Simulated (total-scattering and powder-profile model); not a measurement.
# How small crystallites broaden the lines of BaBr₂F₈

BaBr₂F₈ (space group I4̄, No. 82), a = 9.669 Å and c = 7.963 Å (computed by DFT). The lines were simulated for Cu Kα₁ and Kα₂ radiation with everything equal but the crystallites: large ones, ones of 20 nm and 12 nm, and ones with a microstrain of 0.2 %. The left panel shows the shape that the simulation gives one line, without its neighbours; the right one shows the widths of all lines. All widths are those of the Kα₁ line alone; the Kα₂ line beside it widens the peak that is measured.

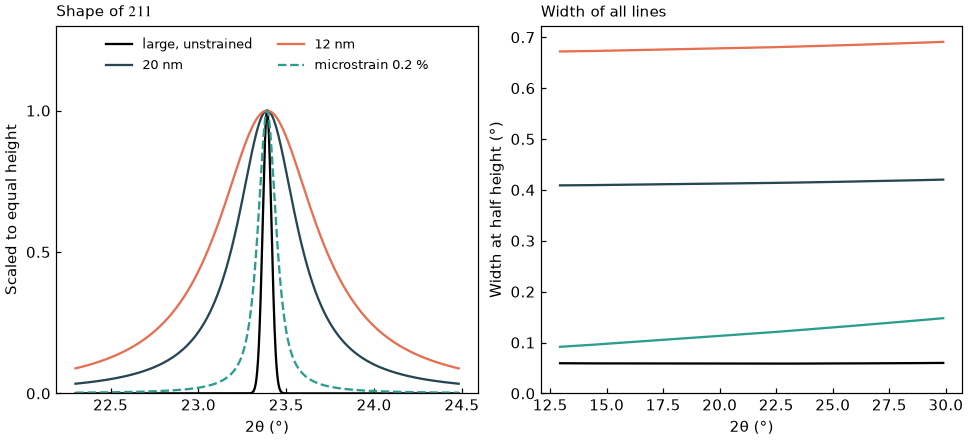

(211) at 23.4° is 0.059° wide for large, unstrained crystallites, which is the instrument's share, and 0.682° for crystallites of 12 nm. Scherrer's formula D = 0.9λ/(β cos θ), with the difference of 0.623° as β, gives 13.0 nm against the 12 nm put in; the two widths don't simply add, since the instrument's part is Gaussian and that of the size Lorentzian. Microstrain, a spread of the lattice constants, broadens lines by 4ε tan θ and so acts most at high angles (0.092° to 0.148° wide over this range at 0.2 %), while the size broadens them by 1/cos θ, nearly evenly at low angles. That difference tells the two apart. The run says nothing on whether this crystal structure is the stable one.
